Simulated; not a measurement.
## AgRh: 6 runs along one coordinate

System: AgRh (Pm, 2 atoms in the cell).
Method: Kohn-Sham DFT of a periodic cell, PBE, built-in PAW, no spin polarisation.

The 6 runs differ only in the geometry, by a strain of the cell at fixed fractional positions. Against run 4, the strain is εxy = η. The structure derives from a Materials Project entry.

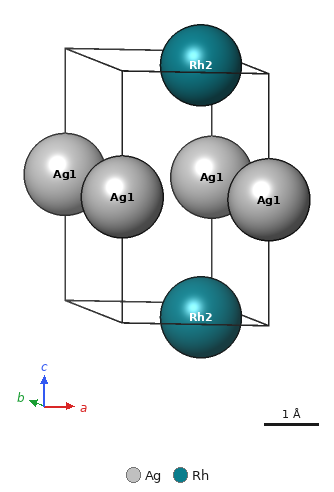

Figure 1. The structure of run 4 (spheres-only view of the cell of the calculation, seen slightly off an axis; atoms are numbered from 1 in the order of the input). An atom can appear more than once, as a periodic image.

## Input of run 4
```yaml
crystal:
  lattice:
    - [2.7775881998, 0.013887941, 0.0]
    - [-1.3767667902, 2.3985179718, 0.0]
    - [0.0, 0.0, 4.808602]
  atoms:
    - { symbol: Ag, position: [0.0, 0.0, 0.5] }
    - { symbol: Rh, position: [0.6666666667, 0.3333333333, 0.0] }
hamiltonian:
  xc: pbe
  pseudopotentials: { kind: paw }
kpoints:
  mp_grid: { grid: [9, 9, 5] }
scf:
  occupations: { method: fermi_dirac, width: 0.05 }
output:
  forces: true
  stress: true
  eigenvalues: true
```

Command:
```bash
dft run input.yaml --threads 2 --pin off --max-ram 5632MiB --backend cpu --events-out ev --progress --plain --runs-dir out
```

Lattice vectors (Å) and fractional positions of run 4:
```
   2.777588    0.013888    0.000000
  -1.376767    2.398518    0.000000
   0.000000    0.000000    4.808602
Ag  0.000000  0.000000  0.500000
Rh  0.666667  0.333333  0.000000
```

Run 3 differs from it as follows:
```diff
-    - [2.7775881998, 0.013887941, 0.0]
-    - [-1.3767667902, 2.3985179718, 0.0]
+    - [2.7775881998, -0.013887941, 0.0]
+    - [-1.4008214096, 2.4124059128, 0.0]
```

## Results, with one run withheld

| run | strain parameter η (%) | free energy per atom, from the lowest run given (meV) | pressure (GPa) |
| --- | --- | --- | --- |
| 1 | −2.5001 | 5.48 | −1.97 |
| 2 | −1.5000 | 1.09 | −2.16 |
| 3 | −1.0000 | ? | ? |
| 4 | 0.0000 | 0.00 | −2.20 |
| 5 | 0.5000 | 1.09 | −2.16 |
| 6 | 1.5000 | 5.48 | −1.97 |

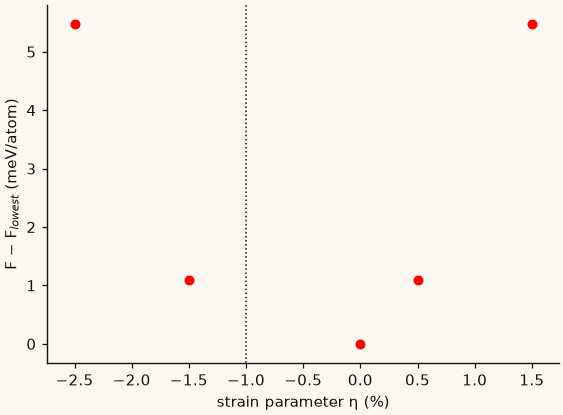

Figure 2. Free energy per atom of the runs given; the dotted line marks run 3.

Fit the runs given and predict run 3.

A cubic polynomial in the coordinate, fitted to the 5 runs given, misses them by under 0.01 meV per atom. With x = η + 0.4000, it reads F = −0.35522 + 0.29397 x + 1.4622 x² − 0.00035643 x³ (meV per atom). At run 3 it gives −0.01 meV per atom, and the run itself gives 0.00. The fit has its minimum at η = −0.5005 %.

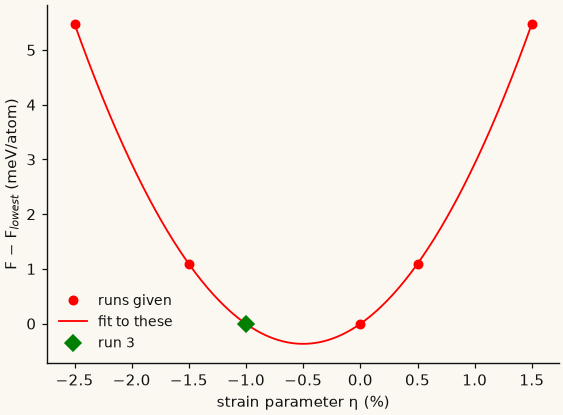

Figure 3. The fit and the withheld run.

## Output, shortened to warnings, some set-up lines, iterations and results (run 3)
```
Basis set: ecut = 420 eV, 645 PW (Γ), exchange–correlation on 40×40×72 points (8 copies of the dense FFT grid, shifted against one another)
Symmetry: 2 space group operations
k-points: 123 of 405 (time reversal used)
Initial density: superposition of atomic densities (neutral atoms: chi_scale 0, normalization atom), corrected by the library's trained network
[...]
SCF iter   1: F=—  HF=-13992.912663 eV  |F-HF|=—  |Δ(HF+E_count)|=         —  Δρ=8.55e-3  dr2=1.70e-2  ethr=1.77e-3  ⟨swp⟩=5.4  Hψ=10417  notcnv=0
SCF iter   2: F=—  HF=-13992.910329 eV  |F-HF|=—  |Δ(HF+E_count)|=   2.33e-3  Δρ=3.27e-3  dr2=4.73e-3  ethr=4.73e-5  ⟨swp⟩=1.0  Hψ=3695  notcnv=0
SCF iter   3: F=—  HF=-13992.909432 eV  |F-HF|=—  |Δ(HF+E_count)|=   8.96e-4  Δρ=1.45e-3  dr2=7.56e-4  ethr=1.31e-5  ⟨swp⟩=1.4  Hψ=3097  notcnv=0
SCF iter   4: F=—  HF=-13992.909295 eV  |F-HF|=—  |Δ(HF+E_count)|=   1.37e-4  Δρ=6.47e-4  dr2=9.59e-5  ethr=2.10e-6  ⟨swp⟩=1.5  Hψ=3144  notcnv=0
SCF iter   5: F=—  HF=-13992.909264 eV  |F-HF|=—  |Δ(HF+E_count)|=   3.14e-5  Δρ=3.02e-4  dr2=1.73e-5  ethr=2.66e-7  ⟨swp⟩=2.1  Hψ=4312  notcnv=0
SCF iter   6: F=—  HF=-13992.909263 eV  |F-HF|=—  |Δ(HF+E_count)|=   8.34e-7  Δρ=1.08e-4  dr2=3.10e-6  ethr=4.82e-8  ⟨swp⟩=1.9  Hψ=2957  notcnv=0
SCF iter   7: F=—  HF=-13992.909263 eV  |F-HF|=—  |Δ(HF+E_count)|=   2.66e-7  Δρ=6.02e-5  dr2=4.04e-7  ethr=8.62e-9  ⟨swp⟩=2.1  Hψ=3458  notcnv=0
SCF iter   8: F=-13992.909263 eV  HF=-13992.909263 eV  |F-HF|=9.45e-9  |Δ(HF+E_count)|=   3.28e-8  Δρ=1.19e-5  dr2=2.07e-8  ethr=2.78e-10  ⟨swp⟩=4.0  Hψ=8972  notcnv=0
SCF 1 converged in 8 iterations: F = -13992.909263 eV  dr2 = 2.07e-8
SCF converged after 8 iterations
Free energy (F): -13992.909263 eV
Harris-Foulkes:  -13992.909263 eV  (|F-HF|=9.45e-9)
Internal energy: -13992.880670 eV  (E = F + TS)
E sigma→0 (E₀):  -13992.894966 eV
Entropy (-TS):   -0.028593 eV (-14.296 meV/atom)
Fermi energy:    18.109252 eV
--- Per-component energies (eV) ---
  E_band       = -354.030023
  E_kinetic    = 1099.111276
  E_local      = -3885.725331  (includes V_loc(G=0)·N_el)
  E_nonlocal   = 436.294028
  E_hartree    = 1595.772284
  E_xc         = -405.773793
  E_vxc        = -512.110812  (∫ρ·V_xc dr)
  E_paw        = -7489.322823  (= ΣΔE_a)
  E_vpaw       = -683.143527  (= ΣTr[D̂ρ^β])
  E_aug_tail   = 0.001221  (compensation charges beyond the density's cutoff)
  E_ewald      = -5343.237531
  E_smearing   = -0.028593  (= −TS)
  E_closure    = 0.000000  (closes the sum)
  Σ components = -13992.909263   (vs F -13992.909263, Δ=0.00e0)
--- Forces (eV/Å), atoms counted from 1 ---
  atom   1  Ag    -0.01042740    -0.00014733     0.00000000
  atom   2  Rh     0.01042690     0.00014735     0.00000000
  max |Σ_I F_I| component: 4.98e-7 eV/Å
--- Stress (GPa, compression-positive) ---
       -2.257763       0.739859       0.000000
        0.739859      -2.252217       0.000000
        0.000000       0.000000      -2.095408
  P = ⅓ Tr σ = -2.2018 GPa (-22.018 kbar)
```

Time and hardware: 6 timed runs behind this (PBE single point; inputs of 2 atoms) took 4.1 to 4.2 s of wall time each (median 4.1 s), on 2 threads of Arm Neoverse V2. The hosts were shared, and the program was a development build.
